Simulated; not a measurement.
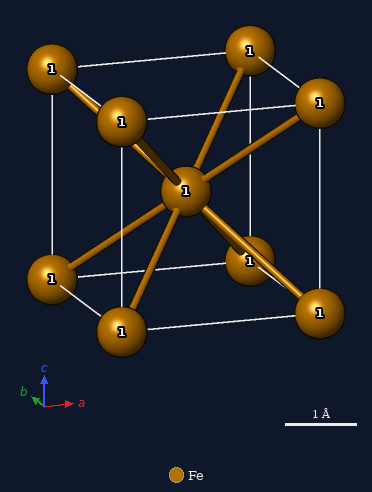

**Figure 1.** The structure as given in the input (ball-and-stick view of the cell 2 times as large as that of the calculation, set on its symmetry axes, seen slightly off an axis; atoms are numbered from 1 in the order of the input). An atom can appear more than once, as a periodic image. Near neighbours in the periodic cell (some may lie outside the picture): Fe has 8 Fe at 2.63 Å.

## Run report: Fe, single-point calculation

- system: Fe (I4/mmm, 1 atom in the cell)
- method: DFT PBEsol, scalar-relativistic, plane waves, PAW, spin-polarised

The structure derives from an entry of the Crystallography Open Database. It belongs to a series of runs on one base structure; here: strain +0.040 along x and y, +0.080 along z, atoms carried along. Figures and captions count atoms from 1; the log counts them from 0 in places.

## Log
```
Engine: dft, aarch64-unknown-linux-gnu
Pseudopotentials: kind: paw
Pseudopotential: Fe, paw, valence charge 16, recommended cutoff 420 eV (normal), Fe.paw
Functional definition: PBEsol
  exchange = pbesol_x
  correlation = pbesol_c
Crystal: 1 atoms, lattice volume = 13.923 Å³
Basis set: ecut = 420 eV, 273 PW (Γ), exchange–correlation on 36×36×36 points (8 copies of the dense FFT grid, shifted against one another)
Bands: 14, of which v1, the nominal top of the filled ones, is band 8 counted from 1 (7 counted from 0)
Symmetry: 16 space group operations
Space group: I4/mmm (ITA 139), of the structure as read, at distance tolerance 2.4e-5 Å
Magnetic group: BNS 139.531 (UNI 1191), of the structure as read, at distance tolerance 2.4e-5 Å
k-points: 1063 of 13824
Non-local potential: Fe, projectors of the file, l = 0: 3, l = 1: 2, l = 2: 3, l = 3: 1
PAW form: soft (Blöchl's): semilocal exchange-correlation on the pseudo side does not see the compensation charge
PAW frozen core: Fe, regenerated for the run's functional, and the local potential with it (the file was generated under x = pbe(κ = 0.804, μ = 0.2195149727645171), c = pbe(β = 0.06672455060314922))
PAW one-centre angular grid: Fe, 590 points (default); XC on 64 Gauss nodes
Initial density: superposition of atomic densities (chi_scale 0.1, normalization cell)
Starting moments: Σ|m| = 2.64 μB on 1 of 1 site
Initial wavefunctions: pseudopotential atomic-orbital guess
Functional: x = pbesol(κ = 0.804, μ = 0.12345679012345678), c = pbesol(β = 0.046)
SCF iter   1: F=—  HF=-4448.501911 eV  |F-HF|=—  |Δ(HF+E_count)|=         —  Δρ=8.48e-2 (↑1.98e-2 ↓8.48e-2)  dr2=9.86e-1  dr2_m=1.56e-1  M=2.606 μB ∫|m|=2.672 μB  β_m=0.30  ethr=3.10e-3  ⟨swp⟩=4.3  Hψ=136989  notcnv=0
Mixer restart at iter 1: flushing history
preconditioner: auto → none  [metal: Δε(μ)=0.001 eV  Ē_g=12.612 eV  σ=0.150 eV  W_gap=0.00  n_scr=0 (ndim 8)  ℏωp=28.1 eV  f_vac=0.000  D(μ)=1.26/eV (n_scr^D=14)]
SCF iter   2: F=—  HF=-4448.139400 eV  |F-HF|=—  |Δ(HF+E_count)|=   3.63e-1  Δρ=5.89e-2 (↑5.89e-2 ↓3.91e-2)  dr2=3.90e-2  dr2_m=3.01e-1  M=2.750 μB ∫|m|=2.845 μB  β_m=0.32  ethr=3.10e-3  ⟨swp⟩=2.7  Hψ=66643  notcnv=0  defer=2535
SCF iter   3: F=—  HF=-4448.290733 eV  |F-HF|=—  |Δ(HF+E_count)|=   1.51e-1  Δρ=3.34e-2 (↑3.34e-2 ↓3.13e-2)  dr2=2.35e-3  dr2_m=1.32e-1  M=2.723 μB ∫|m|=2.832 μB  β_m=0.49  ethr=2.44e-4  ⟨swp⟩=2.1  Hψ=54867  notcnv=0  defer=2521
SCF iter   4: F=—  HF=-4448.475192 eV  |F-HF|=—  |Δ(HF+E_count)|=   1.84e-1  Δρ=7.81e-3 (↑7.81e-3 ↓4.20e-3)  dr2=3.89e-3  dr2_m=3.89e-3  M=2.681 μB ∫|m|=2.823 μB  β_m=0.65  ethr=1.47e-5  ⟨swp⟩=2.1  Hψ=59090  notcnv=0  defer=2350
SCF iter   5: F=—  HF=-4448.499737 eV  |F-HF|=—  |Δ(HF+E_count)|=   2.45e-2  Δρ=3.38e-3 (↑3.38e-3 ↓1.46e-3)  dr2=2.15e-3  dr2_m=2.58e-4  M=2.663 μB ∫|m|=2.815 μB  β_m=0.83  ethr=1.47e-5  ⟨swp⟩=2.3  Hψ=46417  notcnv=0  defer=2521
SCF iter   6: F=—  HF=-4448.503266 eV  |F-HF|=—  |Δ(HF+E_count)|=   3.53e-3  Δρ=2.09e-4 (↑9.94e-5 ↓2.09e-4)  dr2=1.44e-6  dr2_m=2.68e-6  M=2.650 μB ∫|m|=2.807 μB  β_m=0.86  ethr=1.35e-5  ⟨swp⟩=2.4  Hψ=44743  notcnv=0  defer=2522
SCF iter   7: F=—  HF=-4448.503267 eV  |F-HF|=—  |Δ(HF+E_count)|=   6.95e-7  Δρ=7.38e-5 (↑2.63e-5 ↓7.38e-5)  dr2=2.53e-7  dr2_m=2.94e-7  M=2.650 μB ∫|m|=2.807 μB  β_m=0.93  ethr=9.02e-9  ⟨swp⟩=2.3  Hψ=43837  notcnv=0  defer=2521
SCF iter   8: F=—  HF=-4448.503267 eV  |F-HF|=—  |Δ(HF+E_count)|=   1.48e-8  Δρ=1.45e-5 (↑1.45e-5 ↓6.84e-6)  dr2=5.39e-9  dr2_m=1.35e-8  M=2.650 μB ∫|m|=2.808 μB  β_m=0.91  ethr=1.58e-9  ⟨swp⟩=2.1  Hψ=42624  notcnv=0  defer=2521
SCF iter   9: F=-4448.503267 eV  HF=-4448.503267 eV  |F-HF|=1.29e-10  |Δ(HF+E_count)|=  5.42e-10  Δρ=2.91e-6 (↑2.91e-6 ↓1.76e-6)  dr2=7.91e-11  dr2_m=6.68e-10  M=2.650 μB ∫|m|=2.808 μB  ethr=3.37e-11  ⟨swp⟩=7.4  Hψ=158013  notcnv=0
SCF 1 converged in 9 iterations: F = -4448.503267 eV  dr2 = 7.91e-11
  greatest PAW one-centre occupation: 1.002 electrons in one spin orbital (limit 2), on the Fe atom at site 0 (counted from 0), in its partial waves of l = 1
SCF converged after 9 iterations
Magnetization: 2.6499 μB (9.3249 up, 6.6751 down)
Absolute magnetization: 2.8076 μB (∫|ρ↑−ρ↓|, with the PAW one-centre terms)
Spin contamination: 0.0606 ħ² per cell (⟨S²⟩ above its minimum at these occupations)
Per-site moments (μB) at R_I (Å): [(2.7213004591617027, 1.0831304822929924)]
Free energy (F): -4448.503267 eV
Harris-Foulkes:  -4448.503267 eV  (|F-HF|=1.29e-10)
Internal energy: -4448.490173 eV  (E = F + TS)
E sigma→0 (E₀):  -4448.496720 eV
Entropy (-TS):   -0.013095 eV (-13.095 meV/atom)
Fermi energy:    14.329247 eV
--- Per-component energies (eV) ---
  E_band       = -274.130243
  E_kinetic    = 344.902860
  E_local      = -2311.057405  (includes V_loc(G=0)·N_el)
  E_nonlocal   = 223.303656
  E_hartree    = 958.438126
  E_xc         = -114.750678
  E_vxc        = -148.267612  (∫ρ·V_xc dr)
  E_paw        = -1336.539681  (= ΣΔE_a)
  E_vpaw       = -299.888380  (= ΣTr[D̂ρ^β])
  E_aug_tail   = 0.000838  (compensation charges beyond the density's cutoff)
  E_ewald      = -2212.967090
  E_core_change = 0.179202  (= ΣΔE_core)
  E_smearing   = -0.013095  (= −TS)
  E_closure    = 0.000000  (closes the sum)
  Σ components = -4448.503267   (vs F -4448.503267, Δ=0.00e0)
--- Forces (eV/Å), atoms counted from 1 ---
  atom   1  Fe    -0.00000000     0.00000000     0.00000000
  max |Σ_I F_I| component: 9.86e-32 eV/Å
--- Stress (GPa, compression-positive) ---
      -26.660867       0.000000       0.000000
        0.000000     -26.660867       0.000000
        0.000000       0.000000     -27.857234
  P = ⅓ Tr σ = -27.0597 GPa (-270.597 kbar)
--- Band table (eV; the first three rows and the last of 2126) ---
  k-point 0 ↑: bands = ["-73.5567", "-39.6065", "-39.6065", "-39.5969", "6.7230", "12.0302", "12.0302", "12.1562", "12.9632", "13.1033", "36.2247", "36.9041", "36.9041", "40.6278"]
  k-point 1 ↑: bands = ["-73.5561", "-39.6100", "-39.6066", "-39.5982", "6.7866", "12.0145", "12.0599", "12.1542", "12.9663", "13.0893", "36.1411", "36.4576", "36.7243", "39.9385"]
  k-point 2 ↑: bands = ["-73.5545", "-39.6202", "-39.6067", "-39.6019", "6.9754", "11.9685", "12.1459", "12.1476", "12.9759", "13.0526", "35.2849", "35.9232", "36.1781", "38.6316"]
  k-point 1062 ↓: bands = ["-70.3558", "-36.6990", "-36.6875", "-36.6875", "12.3142", "12.3758", "16.6187", "16.6426", "16.6426", "22.1358", "23.4047", "23.4047", "28.4991", "29.2426"]
--- Löwdin populations: 1 site ---
  site symbol       q [e]    m [muB]
     0     Fe     15.7578     2.7461
  spilling = 0.015137 (of n_electrons = 16.000000)
```

## File populations.tsv
```
# site	symbol	l	j	q_up	q_dn
# orbitals = lowdin
# n_electrons = 16.000000
# spilling = 0.015137
0	Fe	0_3S	-	0.995619	0.995902
0	Fe	0_4S	-	0.454590	0.509986
0	Fe	1_3P	-	2.998966	2.998626
0	Fe	2_3D	-	4.802757	2.001359
```

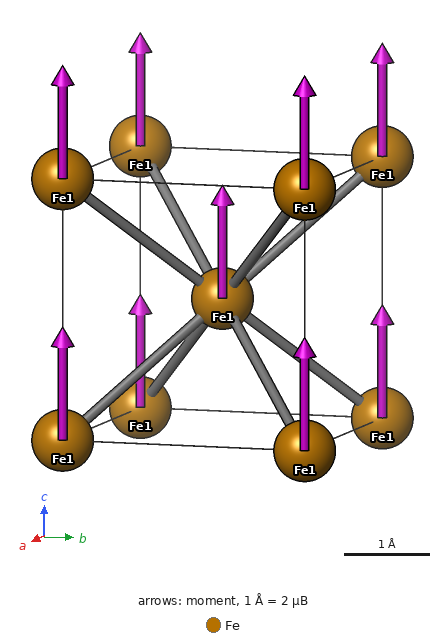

**Figure 2.** Magnetic moments of the sites as pink arrows (ball-and-stick view of the cell 2 times as large as that of the calculation, set on its symmetry axes, seen slightly off an axis; atoms are numbered from 1 in the order of the input); small moments hardly show. The run is collinear, so the axis drawn is arbitrary. Site moments: Fe1 (2.72 μB). They are counted near the atoms and needn't add up to the moment of the cell.

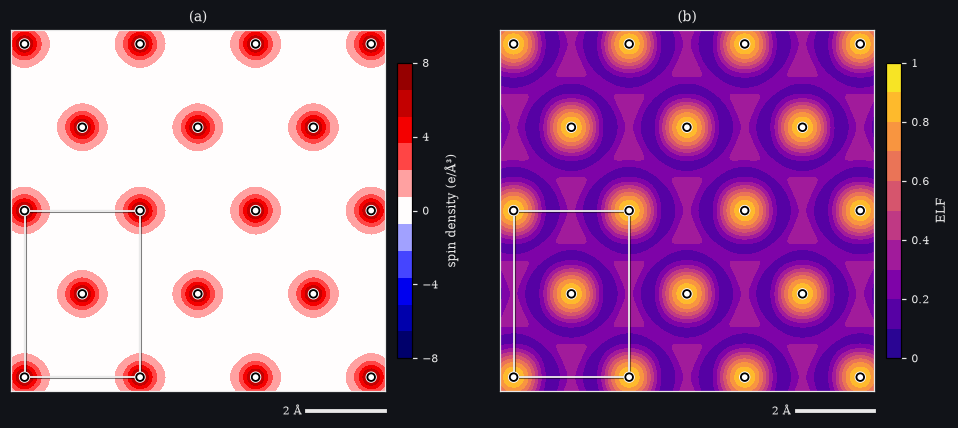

**Figure 3.** (a) magnetisation density (up minus down); (b) ELF on the (101̄) plane of the conventional cell. Circles mark the nuclei in the plane (Fe). Fe–Fe (2.63 Å): the ELF is about 0.25 at the midpoint; no shared electron pair. The strong features right at Fe lie inside the PAW spheres (semicore, d or f shells) and say nothing about bonding. The cell of the calculation (1 atoms) carries 2.6 μB net. In a PAW calculation such maps are meaningful between the atoms, not at the nuclei.

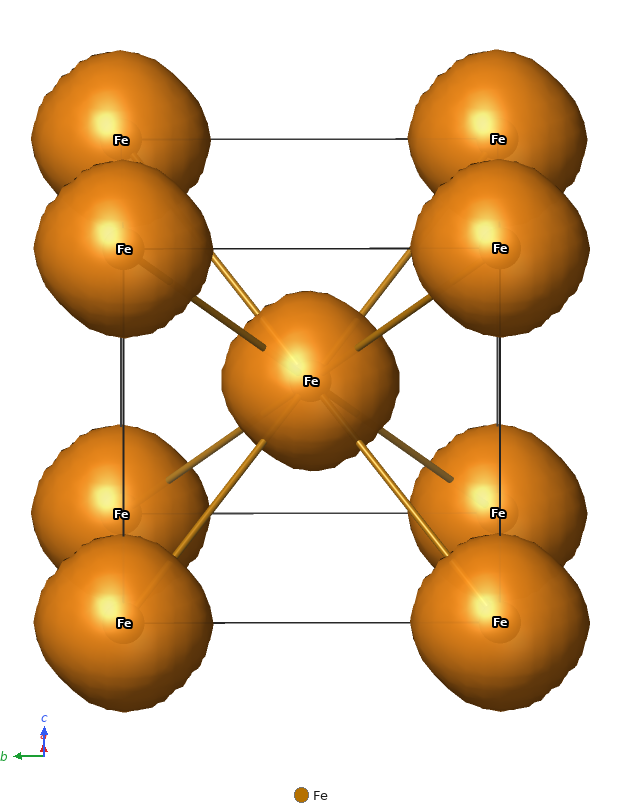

**Figure 4.** Isosurfaces of the spin density (up minus down) at +0.5 (orange) and −0.5 e/Å³ (purple), seen at an oblique angle. Sticks mark near contacts. The outline is the cell set on symmetry axes. The cell of the calculation (1 atoms) carries 2.6 μB net. Only one sign reaches the isovalue.

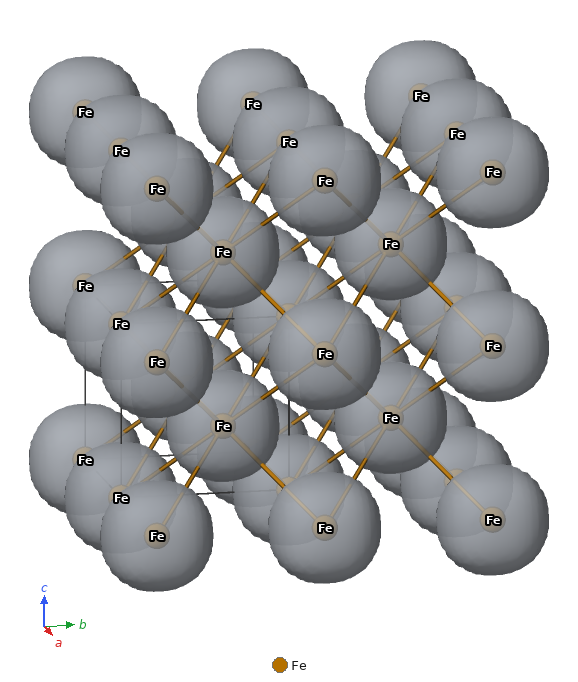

**Figure 5.** Isosurface of the valence pseudo-density at 0.4 e/Å³ (grey), seen slightly off an axis. Sticks mark near contacts. The outline is the cell set on symmetry axes. At this value the density breaks into separate islands; it holds about 85 % of the electrons treated as valence (semicore included). It is pinched off along the Fe–Fe (2.63 Å) contacts. On the grid the lowest density along these lines, outside the cores, is 0.27 e/Å³ (Fe–Fe, 2.63 Å).

This output came from the following input.

## Input file
```yaml
crystal:
  lattice:
    - [-1.49656, 1.49656, 1.55412]
    - [1.49656, -1.49656, 1.55412]
    - [1.49656, 1.49656, -1.55412]
  atoms:
    - { symbol: Fe, position: [0.0, 0.0, 0.0], spin: 2.64 }
basis:
  ecutwfc: 420
kpoints:
  mp_grid: { grid: [24, 24, 24] }
hamiltonian:
  xc: pbesol
scf:
  occupations: { method: gaussian, width: 0.15 }
output:
  forces: true
  stress: true
  eigenvalues: true
  populations: true
  write_density: true
  write_potential: true
  elf: true
  volumetric_format: npy
magnetization:
  spin_polarized: true
```

Launched with:
```bash
dft run input.yaml --threads 1 --pin off --max-ram 2560MiB --backend cpu --events-out ev --progress --plain --runs-dir out
```

## Key numbers

| quantity | value |
| --- | --- |
| outcome | converged |
| space group (tolerance 0.01 Å) | I4/mmm (139) |
| electrons treated | 16 |
| free energy | −4448.5033 eV |
| Fermi energy | 14.329 eV |
| gap on the k-point mesh | none (metallic) |
| net moment of the cell | 2.65 μB |
| integrated absolute moment | 2.81 μB |
| pressure | −27.06 GPa |
| largest force (length of the vector) | under 0.001 eV/Å |
| hardware | 1 thread of Arm Neoverse V2, 24 GiB of memory available, shared host |
| wall time | 33 s |
| peak memory | 0.61 GiB |

## Notes

The cell is under a tension of 27 GPa at this level, so it is not at its equilibrium volume.
